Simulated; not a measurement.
# Run report: YCuP2, single-point calculation

YCuP2 (P4/nmm, 8 atoms in the cell), computed with DFT r2SCAN, scalar-relativistic, plane waves, PAW, no spin polarisation.

The structure derives from a Materials Project entry.

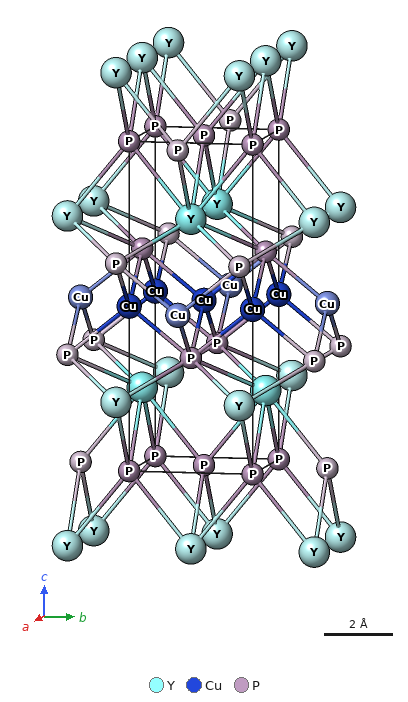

Figure 1. The structure as given in the input (ball-and-stick view of the cell of the calculation, seen slightly off an axis; neighbours outside the cell are drawn fainter).

### Input file
```yaml
crystal:
  lattice:
    - [3.7143504567, 0.0, 0.0]
    - [0.0, 3.7143504567, 0.0]
    - [0.0, 0.0, 9.77992033]
  atoms:
    - { symbol: "Y", position: [0.5, 0.0, 0.23112858] }
    - { symbol: "Y", position: [0.0, 0.5, 0.76887142] }
    - { symbol: Cu, position: [0.0, 0.0, 0.5] }
    - { symbol: Cu, position: [0.5, 0.5, 0.5] }
    - { symbol: P, position: [0.5, 0.0, 0.65215218] }
    - { symbol: P, position: [0.0, 0.5, 0.34784782] }
    - { symbol: P, position: [0.0, 0.0, 0.0] }
    - { symbol: P, position: [0.5, 0.5, 0.0] }
basis:
  ecutwfc: 500
  fft_grid_basis: typed
kpoints:
  mp_grid: { grid: [10, 10, 4] }
hamiltonian:
  xc: r2scan
  pseudopotentials: { kind: paw }
scf:
  occupations: { method: gaussian, width: 0.05 }
  n_extra_bands: 8
output:
  forces: true
  stress: false
  eigenvalues: true
  bader: false
  write_density: false
  volumetric_format: npy
  band_densities:
    - { e_range: [-0.25, 0.25] }
    - { e_range: [-1.2, 0.0] }
    - { e_range: [0.0, 1.2] }
    - { e_range: [-13.71, -9.13] }
    - { e_range: [-9.13, -4.56] }
    - { e_range: [-23.27, -22.9] }
  dos:
    e_range: [-30, 8]
    de: 0.02
    method: { smearing: { sigma: 0.03, scheme: gaussian } }
    projected: { site_lists: { Cu: [Cu], P: [P], "Y": ["Y"] } }
checkpoint:
  read: start.run
  write: ck
  compress: false
  write_wavefunctions: false
  write_every: 100000
```

Hardware: 2 threads of Arm Neoverse N1, 98 GiB of memory available, shared host.

Command:
```bash
dft run input.yaml --threads 2 --pin off --max-ram 4096MiB --backend cpu --events-out ev --progress --plain --runs-dir out
```

### Log
```
scf.n_extra_bands = 8 over 40 filled bands (N_el = 80.0): the run solves 48 bands
Engine: dft, aarch64-unknown-linux-gnu
Pseudopotentials: kind: paw
Pseudopotential: Y, paw, valence charge 11, recommended cutoff 500 eV (meta_gga), Y.paw
Pseudopotential: Cu, paw, valence charge 19, recommended cutoff 500 eV (meta_gga), Cu.paw
Pseudopotential: P, paw, valence charge 5, recommended cutoff 500 eV (meta_gga), P.paw
Functional definition: r2SCAN
  parameter k0 = 0.174
  parameter k1 = 0.065
  parameter a1 = 4.9479
  exchange = r2scan_x(k0 = k0, k1 = k1, a1 = a1)
  correlation = r2scan_c
Crystal: 8 atoms, lattice volume = 134.928 Å³
Basis set: ecut = 500 eV, 3443 PW (Γ), exchange–correlation on 120×120×288 points (64 copies of the dense FFT grid, shifted against one another)
Bands: 48, of which v1, the nominal top of the filled ones, is band 40 counted from 1 (39 counted from 0)
Symmetry: 16 space group operations
Space group: P4/nmm (ITA 129), of the structure as read, at distance tolerance 5.1e-5 Å
k-points: 63 of 400
Non-local potential: Y, projectors of the file, l = 0: 3, l = 1: 2, l = 2: 2, l = 3: 1
Non-local potential: Cu, projectors of the file, l = 0: 3, l = 1: 2, l = 2: 3, l = 3: 1
Non-local potential: P, projectors of the file, l = 0: 2, l = 1: 2, l = 2: 2
PAW form: soft (Blöchl's): semilocal exchange-correlation on the pseudo side does not see the compensation charge
PAW frozen core: Y, regenerated for the run's functional (the file was generated under x = pbe(κ = 0.804, μ = 0.2195149727645171), c = pbe(β = 0.06672455060314922))
PAW frozen core: Cu, regenerated for the run's functional (the file was generated under x = pbe(κ = 0.804, μ = 0.2195149727645171), c = pbe(β = 0.06672455060314922))
PAW frozen core: P, regenerated for the run's functional (the file was generated under x = pbe(κ = 0.804, μ = 0.2195149727645171), c = pbe(β = 0.06672455060314922))
PAW one-centre angular grid: Y, 590 points (default); XC on 160 Gauss nodes
PAW one-centre angular grid: Cu, 590 points (default); XC on 160 Gauss nodes
PAW one-centre angular grid: P, 302 points (default); XC on 160 Gauss nodes
Initial density: read from a saved state, or passed on in memory by an earlier SCF of this step, an earlier step, the calling program or the single point that the run made first
Stability of the state it starts from, as read at its close in the unpolarized treatment: not read negative (Ritz values of 1 − χ₀K, real part plus size of imaginary part, from 0.91 to 1.0, by its mixing steps under the symmetry group of the SCF that read it)
Initial wavefunctions: pseudopotential atomic-orbital guess
Functional: x = r2scan, c = r2scan; τ floored in thin density (d = 2e-4 eV/Å³)
iter 1 solved again at ethr=5.48e-7 eV; its pass at ethr=3.10e-3 eV (dr2=4.38e-4 eV) is discarded
SCF iter   1: F=—  HF=-24026.507167 eV  |F-HF|=—  |Δ(HF+E_count)|=         —  Δρ=4.66e-6  dr2=4.49e-8  dr2_τ=7.36e-10  ethr=5.48e-7  ⟨swp⟩=3.1  Hψ=21009  notcnv=0
eigensolver tolerance schedule: the retry pair's looser diagonalisation over-reported the residual by 9767.98 of it (diagonalisation noise at an unbounded share of the residual, at the tolerance the schedule requests for it); recorded, not acted on — ethr = c·dr2/N_el stays at c = 1.0e-1
preconditioner: auto → Kerker (q_TF=auto, 2.501 Å⁻¹)  [metal: Δε(μ)=0.009 eV  Ē_g=11.278 eV  σ=0.050 eV  W_gap=0.10  n_scr=38 (ndim 8)  ℏωp=24.8 eV  f_vac=0.000  D(μ)=2.48/eV (n_scr^D=16)]
SCF iter   2: F=—  HF=-24026.507161 eV  |F-HF|=—  |Δ(HF+E_count)|=   5.79e-6  Δρ=2.05e-6  dr2=1.10e-8  dr2_τ=3.41e-10  ethr=5.61e-11  ⟨swp⟩=10.0  Hψ=14762  notcnv=0
SCF iter   3: F=-24026.507161 eV  HF=-24026.507161 eV  |F-HF|=3.58e-8  |Δ(HF+E_count)|=   6.73e-9  Δρ=4.93e-6  dr2=3.28e-8  dr2_τ=2.19e-10  ethr=1.38e-11  ⟨swp⟩=2.0  Hψ=9726  notcnv=0
SCF 1 converged in 3 iterations: F = -24026.507161 eV  dr2 = 3.28e-8
  greatest PAW one-centre occupation: 1.000 electrons in one spin orbital (limit 2), on the Cu atom at site 3 (counted from 0), in its partial waves of l = 0
SCF converged after 3 iterations
Free energy (F): -24026.507161 eV
Harris-Foulkes:  -24026.507161 eV  (|F-HF|=3.58e-8)
Internal energy: -24026.504066 eV  (E = F + TS)
E sigma→0 (E₀):  -24026.505613 eV
Entropy (-TS):   -0.003095 eV (-0.387 meV/atom)
Fermi energy:    11.971990 eV
--- Per-component energies (eV) ---
  E_band       = -1046.823341
  E_kinetic    = 1496.205214
  E_local      = -17359.699173  (includes V_loc(G=0)·N_el)
  E_nonlocal   = 1023.942079
  E_hartree    = 7908.030542
  E_xc         = -743.799516
  E_vxc        = -962.643958  (∫ρ·V_xc dr)
  E_paw        = -11343.611149  (= ΣΔE_a)
  E_vpaw       = -1114.554333  (= ΣTr[D̂ρ^β])
  E_aug_tail   = 0.000291  (compensation charges beyond the density's cutoff)
  E_vtau       = 53.834685  (kinetic-family band-sum trace: ∫τ·v_τ [+ j·A + Jᵃ·Aᵃ] dr)
  E_ewald      = -5006.298863
  E_core_change = -1.273492  (= ΣΔE_core)
  E_smearing   = -0.003095  (= −TS)
  E_closure    = -0.000000  (closes the sum)
  Σ components = -24026.507161   (vs F -24026.507161, Δ=0.00e0)
--- Forces (eV/Å), atoms counted from 1 ---
  atom   1  Y      0.00000000     0.00000000    -0.05160649
  atom   2  Y      0.00000000     0.00000000     0.05160649
  atom   3  Cu     0.00000000     0.00000000     0.00000000
  atom   4  Cu    -0.00000000     0.00000000    -0.00000000
  atom   5  P     -0.00000000     0.00000000    -0.02797429
  atom   6  P     -0.00000000     0.00000000     0.02797429
  atom   7  P      0.00000000     0.00000000    -0.00000000
  atom   8  P      0.00000000     0.00000000     0.00000000
  max |Σ_I F_I| component: 3.63e-18 eV/Å
--- Band table (eV; the first three rows and the last of 63) ---
  k-point 0: bands = ["-104.7378", "-104.7316", "-60.5995", "-60.5918", "-60.5630", "-60.5630", "-60.5244", "-60.5244", "-31.7129", "-31.7123", "-11.2354", "-11.1853", "-10.9870", "-10.9870", "-10.9848", "-10.9848", "-1.7223", "-0.4916", "0.6566", "5.8194", "6.0212", "6.3884", "7.3626", "7.3626", "7.8310", "8.0152", "8.1384", "8.1384", "8.6443", "8.6443", "8.7834", "9.0099", "9.5473", "10.0115", "10.1709", "10.1709", "10.6881", "10.7292", "12.5239", "12.5239", "12.7922", "14.6682", "14.8068", "15.2479", "15.2479", "15.3514", "15.8627", "15.9653"]
  k-point 1: bands = ["-104.7378", "-104.7316", "-60.5995", "-60.5918", "-60.5630", "-60.5630", "-60.5244", "-60.5244", "-31.7129", "-31.7124", "-11.2320", "-11.1888", "-10.9871", "-10.9871", "-10.9848", "-10.9848", "-1.6940", "-0.5750", "0.7276", "5.7706", "5.8209", "6.6782", "7.3550", "7.3550", "7.8310", "7.9485", "8.1606", "8.1606", "8.6379", "8.6379", "8.7547", "9.1672", "9.5478", "10.0115", "10.1460", "10.1460", "10.4753", "10.8371", "12.5568", "12.5568", "12.6588", "14.4301", "14.7840", "15.2525", "15.2525", "15.7266", "15.8427", "15.9868"]
  k-point 2: bands = ["-104.7378", "-104.7316", "-60.5995", "-60.5918", "-60.5630", "-60.5630", "-60.5244", "-60.5244", "-31.7128", "-31.7124", "-11.2279", "-11.1930", "-10.9871", "-10.9871", "-10.9848", "-10.9848", "-1.6628", "-0.6548", "0.7925", "5.6225", "5.8224", "6.8747", "7.3477", "7.3477", "7.8310", "7.8763", "8.1833", "8.1833", "8.6307", "8.6307", "8.7274", "9.3833", "9.5482", "10.0115", "10.1214", "10.1214", "10.2034", "10.9573", "12.5133", "12.5896", "12.5896", "14.3125", "14.7649", "15.2564", "15.2564", "15.4975", "15.8274", "16.0036"]
  k-point 62: bands = ["-104.7347", "-104.7347", "-60.5956", "-60.5956", "-60.5671", "-60.5671", "-60.5210", "-60.5210", "-31.6809", "-31.6809", "-11.2144", "-11.2144", "-11.2077", "-11.2077", "-11.1152", "-11.1152", "1.2404", "1.2404", "1.8700", "1.8700", "5.5803", "5.5803", "5.7663", "5.7663", "7.8820", "7.8820", "8.0399", "8.0399", "8.2693", "8.2693", "8.8701", "8.8701", "9.2092", "9.2092", "9.2372", "9.2372", "9.6702", "9.6702", "10.4080", "10.4080", "14.1451", "14.1451", "16.1487", "16.1487", "16.6411", "16.6411", "17.5244", "17.5244"]
--- Band densities, each state counted as filled ---
  window                                       electrons  max residual (eV)  cut levels
  e_range: [-0.25, 0.25]                        1.000000             2.4e-4           0
  e_range: [-1.2, 0]                            4.615000             2.3e-6           0
  e_range: [0, 1.2]                             1.340000             2.7e-4           0
  e_range: [-13.71, -9.13]                      7.100000             1.2e-6           0
  e_range: [-9.13, -4.56]                       7.540000             2.3e-6           0
  e_range: [-23.27, -22.9]                     12.000000             3.8e-7           0
```

### Summary

- outcome: converged
- space group (tolerance 0.01 Å): P4/nmm (129)
- electrons treated: 80
- free energy: −24026.5072 eV
- Fermi energy: 11.972 eV
- gap on the k-point mesh: none (metallic)
- largest force (length of the vector): 0.052 eV/Å
- wall time: 54 s (CPU time 1.8 min)
- peak memory: 0.89 GiB
